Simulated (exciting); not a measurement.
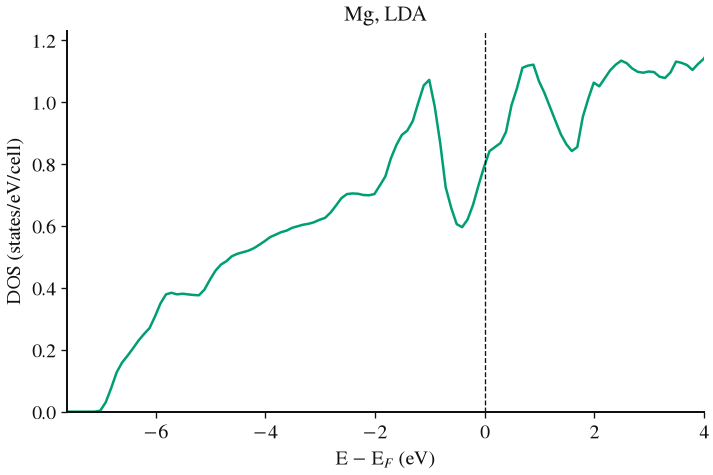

Density of states. Energies are counted from the Fermi level.

The material is hcp Mg, space group P6_3/mmc, 2 atoms in the cell; a = 3.209 Å, c = 5.210 Å (hexagonal axes).

Method: LDA, all-electron LAPW+lo, shipped species files, valence relativity iora*, no spin polarisation, no spin-orbit coupling, 10×10×5 k mesh, Fermi-Dirac smearing of 0.05 eV (exciting sodium).

> What is the density of states at the Fermi level?

It is a metal. The density of states at the Fermi level is about 0.78 per eV and cell (mean within 0.25 eV), or 0.39 per atom.

Timing: the LDA band structure behind this (2 atoms in its input) took 92 s of wall time on one thread of Arm Neoverse V2. Command: `OMP_NUM_THREADS=1 exciting_smp`. The host was shared, so the time is rough.
